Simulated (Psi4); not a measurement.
# MP3/def2-SVP run of C3H8 (propane)

Aim: the energy change on altering one bond length of C3H8 (propane) at MP3/def2-SVP, from 2 runs. 

Program for the calculation: Psi4 1.11.

1 further run of the same task is left out (set aside as unsound or not needed).

**Experimental background.**

Q: How long are the bonds?
A: The C–C bond length is $1.52226 \pm 0.00006$ Å [2]. The C–H lengths are $1.08940 \pm 0.00022$ Å for the methyl hydrogen in the plane of the carbon atoms, $1.09087 \pm 0.00010$ Å for the methyl hydrogens out of that plane, and $1.09184 \pm 0.00015$ Å in the methylene group [2].

Q: What are the bond angles?
A: The C–C–C angle is $112.070 \pm 0.006^\circ$ [2]. The H–C–H angle is $106.448 \pm 0.044^\circ$ in the methylene group and $107.642 \pm 0.031^\circ$ between the two out-of-plane methyl hydrogens [2].

Q: How was this structure obtained?
A: It is a semiexperimental equilibrium structure, from a weighted fit to the gas-phase rotational constants of six isotopologues, corrected with MP2 rovibrational terms [2]. A second fit, with a different weighting (IRLS), moves the bond lengths by up to about $0.0004$ Å [2], which is more than the uncertainties given above.

Q: What are the rotational constants?
A: For the vibrational ground state of the parent isotopologue, $A_0 = 29207.47$ MHz, $B_0 = 8445.97$ MHz and $C_0 = 7459.00$ MHz, quoted from earlier work [2]. Zero-point motion makes these constants lower, by roughly 1%, than those of the static equilibrium structure, to which the lengths and angles above already refer.

Q: How strongly does the molecule bind a positron?
A: Resonant annihilation of positrons in the low-pressure gas gives a binding energy of $16 \pm 3$ meV for the neutral molecule [1]. This is described as an improved measurement; an earlier one, quoted in the same paper, gave $10$ meV [1].

Sources

[1] "Effect of chlorination on positron binding to hydrocarbons: experiment and theory" (2021, arXiv:2104.05338)
[2] "Equilibrium Structures of Propane and 2,2-Difluoropropane and Comparison with Other Two-Top Molecules" (2024, doi:10.3390/molecules29204877)

This is context; the session makes no direct comparison.

## 1. The system as given

The species is C3H8 (11 atoms), meant as a singlet with charge 0. SMILES: `CCC`. The coordinates come from a PBE0-D4/def2-TZVP relaxation.

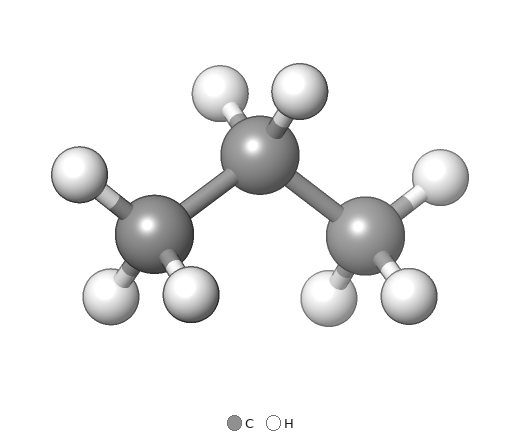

Viewed from a chosen angle; carbon grey, hydrogen white.

## 2. A single-point energy at MP3/def2-SVP

input.json

```json
{
 "schema_name": "qcschema_input",
 "schema_version": 1,
 "molecule": {
  "schema_name": "qcschema_molecule",
  "schema_version": 2,
  "symbols": ["C", "C", "C", "H", "H", "H", "H", "H", "H", "H", "H"],
  "geometry": [-1.573197, 1.36872863, -1.24438465, -0.23432604, 0.34978831, 1.08205718, 1.74667386, -1.62781008, 0.44314078, -2.5329889, -0.1462648, -2.27201772, -0.23111351, 2.24688436, -2.54848465, -2.98897981, 2.78772398, -0.74984333, 0.65573497, 1.91259181, 2.10647771, -1.62705419, -0.46241598, 2.37992108, 2.68908028, -2.339103, 2.1369023, 3.19873941, -0.84810908, -0.80445641, 0.89761991, -3.24220311, -0.52950126],
  "molecular_charge": 0,
  "molecular_multiplicity": 1,
  "fix_symmetry": "c1"
 },
 "driver": "energy",
 "model": {
  "method": "mp3",
  "basis": "def2-SVP"
 },
 "keywords": {
  "puream": true,
  "e_convergence": 1e-09,
  "d_convergence": 1e-08,
  "scf_type": "pk",
  "num_frozen_docc": 3,
  "mp_type": "conv"
 }
}
```

On the command line:

```console
$ psi4 --qcschema input.json -n 1 --memory 1600MB
```

stdout, cut to the lines that bear on the results:

```text
[...]
  Running in c1 symmetry.
[...]
  Nuclear repulsion =   82.789000606146487
[...]
  Multiplicity = 1
[...]
  Nalpha       = 13
  Nbeta        = 13
[...]
    Number of basis functions: 82
[...]
   @RHF iter   1:  -118.07009598827288   -4.36274e-01   4.97052e-03 DIIS/ADIIS
[...]
   @RHF iter  10:  -118.18209777085384   -3.68061e-12   3.19291e-09 DIIS
[...]
    Orbital Energies [Eh]
    ---------------------
    Doubly Occupied:
       1A    -11.219562     2A    -11.215758     3A    -11.215701
       4A     -1.046095     5A     -0.916628     6A     -0.792071
       7A     -0.625518     8A     -0.600349     9A     -0.552629
      10A     -0.531283    11A     -0.479611    12A     -0.477611
      13A     -0.467215
[...]
  @RHF Final Energy:  -118.18209777085384
   => Energetics <=
    Nuclear Repulsion Energy =             82.7890006061464874
    One-Electron Energy =                -321.6621344927353334
    Two-Electron Energy =                 120.6910361157350025
    Total Energy =                       -118.1820977708538436
[...]
 Multipole Moments:
 ------------------------------------------------------------------------------------
     Multipole            Electronic (a.u.)      Nuclear  (a.u.)        Total (a.u.)
 ------------------------------------------------------------------------------------
 L = 1.  Multiply by 2.5417464519 to convert [e a0] to [Debye]
 Dipole X            :         -0.0948139            0.0905075           -0.0043064
 Dipole Y            :          0.1412743           -0.1348804            0.0063939
 Dipole Z            :          0.4371203           -0.4174067            0.0197135
 Magnitude           :                                                    0.0211672
[...]
	SCS-MP2 Total Energy (a.u.)        :  -118.63413726418592
	SOS-MP2 Total Energy (a.u.)        :  -118.63769268158221
[...]
	SOS-PI-MP2 Total Energy (a.u.)     :  -118.67273844394593
[...]
	MP2 Total Energy (a.u.)            :  -118.62702642939337
[...]
	SCS-MP3 Total Energy (a.u.)        :  -118.64481419100836
[...]
	MP3 Total Energy (a.u.)            :  -118.66973413668312
[...]
```

The result, in JSON:

```text
{
 "driver": "energy",
 "model": {
  "method": "mp3",
  "basis": "def2-SVP"
 },
 "success": true,
 "return_result": -118.66973413668312,
 "properties": {
  "calcinfo_nbasis": 82,
  "calcinfo_nmo": 82,
  "calcinfo_nalpha": 13,
  "calcinfo_nbeta": 13,
  "calcinfo_natom": 11,
  "nuclear_repulsion_energy": 82.78900060614649,
  "return_energy": -118.66973413668312,
  "scf_one_electron_energy": -321.66213449273533,
  "scf_two_electron_energy": 120.691036115735,
  "scf_dipole_moment": [-0.004306396096913967, 0.006393874277261569, 0.019713515928101666],
  "scf_total_energy": -118.18209777085384,
  "scf_iterations": 10,
  "mp2_same_spin_correlation_energy": -0.09447103490232266,
  "mp2_opposite_spin_correlation_energy": -0.35045762363720523,
  "mp2_singles_energy": 0.0,
  "mp2_doubles_energy": -0.4449286585395279,
  "mp2_correlation_energy": -0.44492865853952424,
  "mp2_total_energy": -118.62702642939337
 }
}
```

It took 5.7 s on 1 thread of Intel Xeon Platinum 8488C (Sapphire Rapids), shared host; peak memory 0.52 GiB.

## 3. The distorted shape, same level

c3h8.xyz

```xyz
11
C3H8
C     -0.233118     0.123558    -0.867868
C      0.475382    -0.415642     0.363232
C      1.523682    -1.462142     0.025132
H     -0.741018    -0.678142    -1.411668
H      0.477082     0.588258    -1.557968
H     -1.581700     1.475200    -0.396800
H      0.946382     0.411358     0.905332
H     -0.261618    -0.845442     1.050032
H      2.022382    -1.838542     0.921432
H      2.292082    -1.049542    -0.635068
H      1.074382    -2.316442    -0.489568
```

run.py

```python
import numpy as np
from ase.calculators.psi4 import Psi4
from ase.io import read

atoms = read('c3h8.xyz')
calc = Psi4(atoms=atoms, method='mp3', basis='def2-SVP', memory='1600MB', num_threads=1, charge=0, multiplicity=1, label='c3h8')
calc.psi4.set_options({'puream': True, 'e_convergence': 1e-09, 'd_convergence': 1e-08, 'scf_type': 'pk', 'num_frozen_docc': 3, 'mp_type': 'conv'})
atoms.calc = calc

print(f'energy: {atoms.get_potential_energy():.6f} eV')
```

On the command line:

```console
$ python run.py
```

c3h8.dat, cut to the lines that bear on the results:

```text
[...]
  Running in c1 symmetry.
[...]
  Nuclear repulsion =   80.637673575594874
[...]
  Multiplicity = 1
[...]
  Nalpha       = 13
  Nbeta        = 13
[...]
    Number of basis functions: 82
[...]
   @RHF iter   1:  -117.88965615093436   -6.08138e-01   5.26136e-03 ADIIS/DIIS
[...]
   @RHF iter  11:  -118.04106584690570   -9.74865e-12   7.34580e-09 DIIS
[...]
    Orbital Energies [Eh]
    ---------------------
    Doubly Occupied:
       1A    -11.296246     2A    -11.236935     3A    -11.232590
       4A     -1.059801     5A     -0.915261     6A     -0.800391
       7A     -0.644909     8A     -0.592362     9A     -0.554159
      10A     -0.546561    11A     -0.499059    12A     -0.483340
      13A     -0.364269
[...]
  @RHF Final Energy:  -118.04106584690570
   => Energetics <=
    Nuclear Repulsion Energy =             80.6376735755948744
    One-Electron Energy =                -316.9057119769235555
    Two-Electron Energy =                 118.2269725544229857
    Total Energy =                       -118.0410658469056955
[...]
 Multipole Moments:
 ------------------------------------------------------------------------------------
     Multipole            Electronic (a.u.)      Nuclear  (a.u.)        Total (a.u.)
 ------------------------------------------------------------------------------------
 L = 1.  Multiply by 2.5417464519 to convert [e a0] to [Debye]
 Dipole X            :          0.8818538           -0.3685776            0.5132762
 Dipole Y            :         -0.8238810            0.3252464           -0.4986347
 Dipole Z            :          0.2140486           -0.2570453           -0.0429967
 Magnitude           :                                                    0.7168945
[...]
	SCS-MP2 Total Energy (a.u.)        :  -118.50536633481315
	SOS-MP2 Total Energy (a.u.)        :  -118.51012978385177
[...]
	SOS-PI-MP2 Total Energy (a.u.)     :  -118.54621162515532
[...]
	MP2 Total Energy (a.u.)            :  -118.49583943673595
[...]
	SCS-MP3 Total Energy (a.u.)        :  -118.51655137928262
[...]
	MP3 Total Energy (a.u.)            :  -118.54057961461385
[...]
```

On the terminal:

```text
energy: -3225.653471 eV
```

Wall time 5.4 s (1 thread of Intel Xeon Platinum 8488C (Sapphire Rapids), shared host); peak memory 0.53 GiB.

## 4. Outcome

Level: MP3/def2-SVP, 3 core orbitals frozen.

| quantity | value |
| --- | --- |
| first shape: total energy | -118.66973 Eh |
| first shape: HOMO energy (Hartree–Fock orbitals) | -12.71 eV |
| first shape: LUMO energy (Hartree–Fock orbitals) | 4.77 eV |
| first shape: HOMO–LUMO gap (Hartree–Fock orbitals) | 17.48 eV |
| first shape: correlation energy (3 core orbitals frozen) | -487.6 mEh |
| distorted shape: total energy | -118.54058 Eh |
| distorted shape: HOMO energy (Hartree–Fock orbitals) | -9.91 eV |
| distorted shape: LUMO energy (Hartree–Fock orbitals) | 2.37 eV |
| distorted shape: HOMO–LUMO gap (Hartree–Fock orbitals) | 12.28 eV |
| distorted shape: correlation energy (3 core orbitals frozen) | -499.5 mEh |
| energy change with the C1–H6 bond stretched from 1.093 to 1.967 Å | 3.514 eV |

In words: With the C1–H6 bond stretched from 1.093 to 1.967 Å the energy rises by 3.51 eV (339 kJ/mol). The first shape isn't relaxed at this level, so the change isn't measured from a minimum. A restricted reference can't describe the breaking bond well at this length.
